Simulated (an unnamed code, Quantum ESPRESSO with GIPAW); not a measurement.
# LiTaO3: from the crystal structure to its NMR spectrum

Aim: the magnetic shielding tensor of every site in LiTaO3 and the field gradients at its nuclei.

Method: DFT, PBEsol, plane-wave PAW (pslibrary 1.0.0 recipes), scalar-relativistic, GIPAW; a patched development version of the program, in Quantum ESPRESSO with GIPAW 8.0dev (patched build).

## Step 1: The starting structure

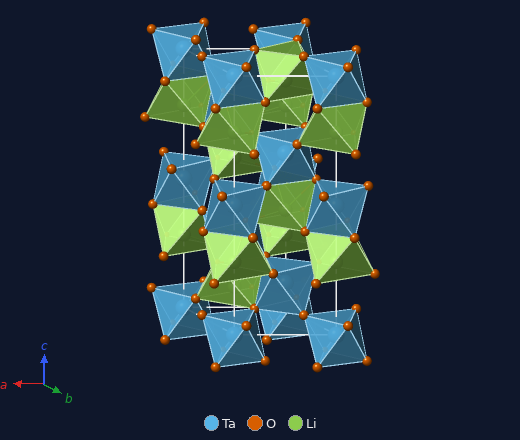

The cell as given, from a free direction (tantalum blue, oxygen orange, lithium green). This picture shows the conventional cell, with its axes. Some periodic images of atoms are drawn too.

The cell is an entry of the Crystallography Open Database; it need not be the form that is stable at ambient conditions.

This structure had its atoms relaxed beforehand (DFT, PBEsol, plane-wave PAW (pslibrary 1.0.0 recipes), Quantum ESPRESSO with GIPAW), starting from the database entry, since shieldings follow bond lengths closely.

## Step 2: Ground state

GIPAW is a response on top of the ground state, so the wavefunctions come first. Their errors pass straight into the induced current, hence the tight threshold. No empty states are asked for: the response is solved without them. The mesh has a spacing of 0.37 Å⁻¹ at most. The PAW files were made with ld1.x from the pslibrary 1.0.0 recipes, with GIPAW reconstruction switched on.

scf.in

```
&control
  calculation = 'scf'
  prefix = 'x'
  outdir = './tmp/'
  pseudo_dir = './'
/
&system
  ibrav = 0
  nat = 10
  ntyp = 3
  ecutwfc = 55
  ecutrho = 330
  nbnd = 34
/
&electrons
  conv_thr = 1.0d-10
  mixing_beta = 0.7
  electron_maxstep = 100
/
ATOMIC_SPECIES
  Ta 180.948 Ta.pbesol-spn-kjpaw_psl.1.0.0-gipaw.UPF
  O 15.999 O.pbesol-n-kjpaw_psl.1.0.0-gipaw.UPF
  Li 6.940 Li.pbesol-sl-kjpaw_psl.1.0.0-gipaw.UPF
CELL_PARAMETERS angstrom
  2.57700000 1.48783164 4.59433333
  -2.57700000 1.48783164 4.59433333
  0.00000000 -2.97566329 4.59433333
ATOMIC_POSITIONS crystal
  Ta 0.50069770 0.50069770 0.50069770
  Ta 1.00069770 1.00069770 1.00069770
  O 0.13943163 0.77233984 0.37788812
  O 0.77233984 0.37788812 0.13943163
  O 0.37788812 0.13943163 0.77233984
  O 0.87788812 0.27233984 0.63943163
  O 0.63943163 0.87788812 0.27233984
  O 0.27233984 0.63943163 0.87788812
  Li 0.21854271 0.21854271 0.21854271
  Li 0.71854271 0.71854271 0.71854271
K_POINTS automatic
  4 4 4 0 0 0
```

The run is started by

```
> mpirun -np 4 pw.x -nk 4 -in scf.in > scf.out
```

The log of the run:

```text
using ibrav=0 with symmetry is DISCOURAGED, use correct ibrav instead

     bravais-lattice index     =            0
     lattice parameter (alat)  =      10.3440  a.u.
     unit-cell volume          =     713.2447 (a.u.)^3
     number of atoms/cell      =           10
     number of atomic types    =            3
     number of electrons       =        68.00
     number of Kohn-Sham states=           34
     kinetic-energy cutoff     =      55.0000  Ry
     charge density cutoff     =     330.0000  Ry
     scf convergence threshold =      1.0E-10
     mixing beta               =       0.7000
     number of iterations used =            8  plain     mixing
     Exchange-correlation= SLA-PW-PSX-PSC
                           (   1   4  10   8   0   0   0)
[...]
Ta               13.00   180.94800     Ta( 1.00)
     O                 6.00    15.99900     O ( 1.00)
     Li                3.00     6.94000     Li( 1.00)

      6 Sym. Ops. (no inversion) found ( 3 have fractional translation)
[...]
number of k points=    13
[...]
Dense  grid:    72105 G-vectors     FFT dimensions: (  60,  60,  60)

     Smooth grid:    39287 G-vectors     FFT dimensions: (  50,  50,  50)

     Check: negative core charge=   -0.000002

     Initial potential from superposition of free atoms

     starting charge      67.9888, renormalised to      68.0000
     Starting wfcs are   54 randomized atomic wfcs

     Self-consistent Calculation

     iteration #  1     ecut=    55.00 Ry     beta= 0.70
     Davidson diagonalization with overlap
     ethr =  1.00E-02,  avg # of iterations =  1.0

     total energy              =   -1711.75700157 Ry
     estimated scf accuracy    <       3.35461886 Ry

     iteration #  2     ecut=    55.00 Ry     beta= 0.70
     Davidson diagonalization with overlap
     ethr =  4.93E-03,  avg # of iterations =  8.7

     total energy              =   -1713.07402114 Ry
     estimated scf accuracy    <       4.67825631 Ry

     iteration #  3     ecut=    55.00 Ry     beta= 0.70
     Davidson diagonalization with overlap
     ethr =  4.93E-03,  avg # of iterations =  3.0

     total energy              =   -1712.69669615 Ry
     estimated scf accuracy    <       1.15396316 Ry

[...]
c_bands: 1 eigenvalues not converged on the other pools
[...]
c_bands: 5 eigenvalues not converged on the other pools
[...]
total energy              =   -1713.74844706 Ry
[...]
iteration # 35     ecut=    55.00 Ry     beta= 0.70
     Davidson diagonalization with overlap
     ethr =  3.80E-13,  avg # of iterations =  7.2

     total energy              =   -1713.74844706 Ry
     estimated scf accuracy    <          1.5E-10 Ry

     iteration # 36     ecut=    55.00 Ry     beta= 0.70
     Davidson diagonalization with overlap
     ethr =  2.19E-13,  avg # of iterations =  6.1

     End of self-consistent calculation
     [one-electron energies left out]

!    total energy              =   -1713.74844706 Ry
     total all-electron energy =    -63332.353674 Ry
     estimated scf accuracy    <          4.9E-12 Ry

     The total energy is the sum of the following terms:
     one-electron contribution =    -142.06867896 Ry
     hartree contribution      =     105.92822071 Ry
     xc contribution           =    -132.34269176 Ry
     ewald contribution        =    -328.77826822 Ry
     one-center paw contrib.   =   -1216.48702883 Ry

     convergence has been achieved in  36 iterations
[...]
JOB DONE.
```

It took 1.9 min on 4 MPI ranks of Arm Neoverse V1, shared host; peak memory 0.72 GiB; 7.6 min of CPU time.

It converged in 36 cycles to an estimated accuracy of 5e-12 Ry, on 13 irreducible k-points.

## Step 3: Shieldings

A uniform field breaks periodicity, so gipaw.x applies it as a wave of small q and takes the limit. It solves for the first-order states, builds the induced current and gets the field at each nucleus by Biot–Savart; the PAW spheres add what the smooth waves miss near the nuclei. pawproj makes the reconstruction use the PAW data sets' own projectors.

nmr.in

```
&inputgipaw
  job = 'nmr'
  prefix = 'x'
  tmp_dir = './tmp/'
  restart_mode = 'from_scratch'
  verbosity = 'low'
  q_gipaw = 0.01
  spline_ps = .true.
  conv_threshold = 1.0d-11
  use_nmr_macroscopic_shape = .false.
  pawproj(1) = .true.
  pawproj(2) = .true.
  pawproj(3) = .true.
/
```

The run is started by

```
> mpirun -np 4 gipaw.x -in nmr.in > nmr.out
```

The log of the run:

```text
[banner, memory and clock lines left out]
[a note of our patched build left out]

     Parallelizing q-star over 1 images

     IMPORTANT: XC functional enforced from input :
     Exchange-correlation= PBESOL
                           (   1   4  10   8   0   0   0)
     Any further DFT definition will be discarded
     Please, verify this is what you really want

     Check: negative core charge=   -0.000002
[...]
WARNING: some symmetry operations do not permute x, y and z, so the susceptibility and the shape term are
     wrong: all shieldings move alike (in wurtzite BN nosym gave 13 and 6 ppm more at 3 and 6 points an axis).
     Run pw.x with nosym, and raise the mesh until the susceptibility stays

     alpha_pv=    133.7697 eV

     spline_ps is .false., expect some extrapolation errors

     q-space interpolation up to    66.00 Rydberg

     GIPAW job: nmr
     NMR macroscopic correction: no
[...]
Computing the magnetic susceptibility     isolve=0    ethr=  0.1000E-10
     Starting from scratch
     k-point #    1 of    13      pool #  1    cpu time:       1.2
[...]
End of magnetic susceptibility calculation

     f-sum rule (1st term):
           -68.3369         -0.0000          0.0000
             0.0000        -68.3369         -0.0000
             0.0000         -0.0000        -68.3518

     f-sum rule (2nd term):
            -1.6696          0.0000         -0.0000
             0.0000         -1.6696         -0.0000
             0.0000         -0.0000         -1.6761

     f-sum rule (should be   -69.9984):
           -70.0065         -0.0000          0.0000
             0.0000        -70.0065         -0.0000
             0.0000         -0.0000        -70.0279

[... susceptibilities left out ...]
     Contributions to the NMR chemical shifts: -------------------------------

     Macroscopic shape contribution in ppm:                    0.00
             0.0000          0.0000          0.0000
             0.0000          0.0000          0.0000
             0.0000          0.0000          0.0000

     Core contribution in ppm:

     Atom  1  Ta  pos: ( -0.000000 -0.000000  1.260755)  core sigma:        9173.71
     Atom  2  Ta  pos: ( -0.000000 -0.000000  2.519752)  core sigma:        9173.71
     Atom  3  O   pos: ( -0.297966  0.042401  1.082452)  core sigma:         270.50
     Atom  4  O   pos: (  0.185703  0.236845  1.082452)  core sigma:         270.50
     Atom  5  O   pos: (  0.112263 -0.279246  1.082452)  core sigma:         270.50
     Atom  6  O   pos: (  0.285085 -0.034964  1.502118)  core sigma:         270.50
     Atom  7  O   pos: ( -0.112263  0.264373  1.502118)  core sigma:         270.50
     Atom  8  O   pos: ( -0.172822 -0.229409  1.502118)  core sigma:         270.50
     Atom  9  Li  pos: ( -0.000000 -0.000000  0.550290)  core sigma:           0.00
     Atom 10  Li  pos: (  0.000000 -0.000000  1.809287)  core sigma:           0.00

     Bare contribution in ppm:

     Atom  1  Ta  pos: ( -0.000000 -0.000000  1.260755)  bare sigma:         -19.38
[...]
Atom  2  Ta  pos: ( -0.000000 -0.000000  2.519752)  bare sigma:         -19.38
[...]
Atom  3  O   pos: ( -0.297966  0.042401  1.082452)  bare sigma:         -38.15
[...]
Atom  4  O   pos: (  0.185703  0.236845  1.082452)  bare sigma:         -38.15
[...]
Atom  5  O   pos: (  0.112263 -0.279246  1.082452)  bare sigma:         -38.15
[...]
Atom  6  O   pos: (  0.285085 -0.034964  1.502118)  bare sigma:         -38.15
[...]
Atom  7  O   pos: ( -0.112263  0.264373  1.502118)  bare sigma:         -38.15
[...]
Atom  8  O   pos: ( -0.172822 -0.229409  1.502118)  bare sigma:         -38.15
[...]
Atom  9  Li  pos: ( -0.000000 -0.000000  0.550290)  bare sigma:          15.97
[...]
Atom 10  Li  pos: (  0.000000 -0.000000  1.809287)  bare sigma:          15.97
[...]
Diamagnetic contribution in ppm:

     Atom  1  Ta  pos: ( -0.000000 -0.000000  1.260755)  dia sigma:         -73.70
[...]
Atom  2  Ta  pos: ( -0.000000 -0.000000  2.519752)  dia sigma:         -73.70
[...]
Atom  3  O   pos: ( -0.297966  0.042401  1.082452)  dia sigma:          17.67
[...]
Atom  4  O   pos: (  0.185703  0.236845  1.082452)  dia sigma:          17.67
[...]
Atom  5  O   pos: (  0.112263 -0.279246  1.082452)  dia sigma:          17.67
[...]
Atom  6  O   pos: (  0.285085 -0.034964  1.502118)  dia sigma:          17.67
[...]
Atom  7  O   pos: ( -0.112263  0.264373  1.502118)  dia sigma:          17.67
[...]
Atom  8  O   pos: ( -0.172822 -0.229409  1.502118)  dia sigma:          17.67
[...]
Atom  9  Li  pos: ( -0.000000 -0.000000  0.550290)  dia sigma:          70.22
[...]
Atom 10  Li  pos: (  0.000000 -0.000000  1.809287)  dia sigma:          70.22
[...]
Paramagnetic contribution in ppm:

     Atom  1  Ta  pos: ( -0.000000 -0.000000  1.260755)  para sigma:       -8187.39
[...]
Atom  2  Ta  pos: ( -0.000000 -0.000000  2.519752)  para sigma:       -8187.39
[...]
Atom  3  O   pos: ( -0.297966  0.042401  1.082452)  para sigma:        -159.50
[...]
Atom  4  O   pos: (  0.185703  0.236845  1.082452)  para sigma:        -159.50
[...]
Atom  5  O   pos: (  0.112263 -0.279246  1.082452)  para sigma:        -159.50
[...]
Atom  6  O   pos: (  0.285085 -0.034964  1.502118)  para sigma:        -159.50
[...]
Atom  7  O   pos: ( -0.112263  0.264373  1.502118)  para sigma:        -159.50
[...]
Atom  8  O   pos: ( -0.172822 -0.229409  1.502118)  para sigma:        -159.50
[...]
Atom  9  Li  pos: ( -0.000000 -0.000000  0.550290)  para sigma:          -1.50
[...]
Atom 10  Li  pos: (  0.000000 -0.000000  1.809287)  para sigma:          -1.50
[...]
Paramagnetic US occ-occ contribution in ppm:

     Atom  1  Ta  pos: ( -0.000000 -0.000000  1.260755)  para_oo sigma:         -43.13
[...]
Atom  2  Ta  pos: ( -0.000000 -0.000000  2.519752)  para_oo sigma:         -43.13
[...]
Atom  3  O   pos: ( -0.297966  0.042401  1.082452)  para_oo sigma:           0.80
[...]
Atom  4  O   pos: (  0.185703  0.236845  1.082452)  para_oo sigma:           0.80
[...]
Atom  5  O   pos: (  0.112263 -0.279246  1.082452)  para_oo sigma:           0.80
[...]
Atom  6  O   pos: (  0.285085 -0.034964  1.502118)  para_oo sigma:           0.80
[...]
Atom  7  O   pos: ( -0.112263  0.264373  1.502118)  para_oo sigma:           0.80
[...]
Atom  8  O   pos: ( -0.172822 -0.229409  1.502118)  para_oo sigma:           0.80
[...]
Atom  9  Li  pos: ( -0.000000 -0.000000  0.550290)  para_oo sigma:          -0.00
[...]
Atom 10  Li  pos: (  0.000000 -0.000000  1.809287)  para_oo sigma:          -0.00
[...]
Paramagnetic US L_R Q_R contribution in ppm:

     Atom  1  Ta  pos: ( -0.000000 -0.000000  1.260755)  para_lq sigma:        2160.75
[...]
Atom  2  Ta  pos: ( -0.000000 -0.000000  2.519752)  para_lq sigma:        2160.75
[...]
Atom  3  O   pos: ( -0.297966  0.042401  1.082452)  para_lq sigma:        -208.46
[...]
Atom  4  O   pos: (  0.185703  0.236845  1.082452)  para_lq sigma:        -208.46
[...]
Atom  5  O   pos: (  0.112263 -0.279246  1.082452)  para_lq sigma:        -208.46
[...]
Atom  6  O   pos: (  0.285085 -0.034964  1.502118)  para_lq sigma:        -208.46
[...]
Atom  7  O   pos: ( -0.112263  0.264373  1.502118)  para_lq sigma:        -208.46
[...]
Atom  8  O   pos: ( -0.172822 -0.229409  1.502118)  para_lq sigma:        -208.46
[...]
Atom  9  Li  pos: ( -0.000000 -0.000000  0.550290)  para_lq sigma:          -0.16
[...]
Atom 10  Li  pos: (  0.000000 -0.000000  1.809287)  para_lq sigma:          -0.16
[...]
Total NMR chemical shifts in ppm: ---------------------------------------
     (adopting the Simpson convention for anisotropy and asymmetry)-----------

     Atom  1  Ta  pos: ( -0.000000 -0.000000  1.260755)  Total sigma:        3010.86
          3043.0090         46.4305          0.0000
           -46.4305       3043.0090         -0.0000
            -0.0000         -0.0000       2946.5623

     Ta      1    anisotropy:    -96.45    eta:    0.0000
[...]
Atom  2  Ta  pos: ( -0.000000 -0.000000  2.519752)  Total sigma:        3010.86
[... its tensor is left out ...]
     Atom  3  O   pos: ( -0.297966  0.042401  1.082452)  Total sigma:        -117.13
           -18.6895        -55.2432        118.2495
           -50.7302       -216.3171        -51.7584
           129.4848        -48.7201       -116.3871

     O       3    anisotropy:    300.19    eta:    0.2002
[...]
Atom  4  O   pos: (  0.185703  0.236845  1.082452)  Total sigma:        -117.13
[... its tensor is left out ...]
     Atom  5  O   pos: (  0.112263 -0.279246  1.082452)  Total sigma:        -117.13
[... its tensor is left out ...]
     Atom  6  O   pos: (  0.285085 -0.034964  1.502118)  Total sigma:        -117.13
[... its tensor is left out ...]
     Atom  7  O   pos: ( -0.112263  0.264373  1.502118)  Total sigma:        -117.13
[... its tensor is left out ...]
     Atom  8  O   pos: ( -0.172822 -0.229409  1.502118)  Total sigma:        -117.13
[... its tensor is left out ...]
     Atom  9  Li  pos: ( -0.000000 -0.000000  0.550290)  Total sigma:          84.52
            85.3789         -0.5191         -0.0000
             0.5191         85.3789          0.0000
            -0.0000          0.0000         82.8024

     Li      9    anisotropy:     -2.58    eta:    0.0000
[...]
Atom 10  Li  pos: (  0.000000 -0.000000  1.809287)  Total sigma:          84.52
[... its tensor is left out ...]
```

Wall time 13 min (4 MPI ranks); peak memory 0.48 GiB; 53 min of CPU time.

The f-sum rule is met to 0.029 of 70.0 (0.04 %). Converged shieldings require that this miss be small, but a small miss does not prove them. gipaw.x warns that with these symmetry operations the susceptibility and the shape term are unreliable; the other terms are not touched.

From the symmetric part of each tensor, with principal values σ11 ≤ σ22 ≤ σ33: σ_iso is their mean, the span is σ33 − σ11 and the skew 3(σ_iso − σ22)/span. (gipaw.x prints an anisotropy in another convention.)

```tsv
site	atom no.	atoms in cell	σ_iso (ppm)	span (ppm)	skew
Ta	1	2	3011	96	-1.00
O	3	6	-117.1	320.2	0.75
Li	9	2	84.52	2.58	-1.00
```

The macroscopic shape term is switched off. For a spherical sample the valence susceptibility of this run would add about 4 ppm to every site, a rough estimate, since the susceptibility converges slowly and lacks part of the PAW terms, above all in hexagonal and trigonal cells. Differences within the crystal don't depend on it, but shieldings of different compounds can't be compared to better than a few ppm without it.

An axis of order three or more runs through Ta and Li, so two principal values coincide and the skew is ±1. In this run the largest span is that of O (site symmetry 1), with principal values -237.2, -197.2 and 83.0 ppm.

(Continued in part 2 of 2.)

[Banner, clock, file and message-heading lines were taken out of the pw.x and gipaw.x logs.]

[Logs are printed without paths, hosts, clocks, repeated set-up lines and the standing remarks that a program may print on its own settings, such as how far it seeks lower states.]

[Hosts, paths, dates, database ids (printed as entryN), source tags and the programs' standing remarks are cut or masked in the printed files.]

[Where no reference line passes its bar on scatter, no shift is given, so a measured shift of this compound may stand uncompared.]
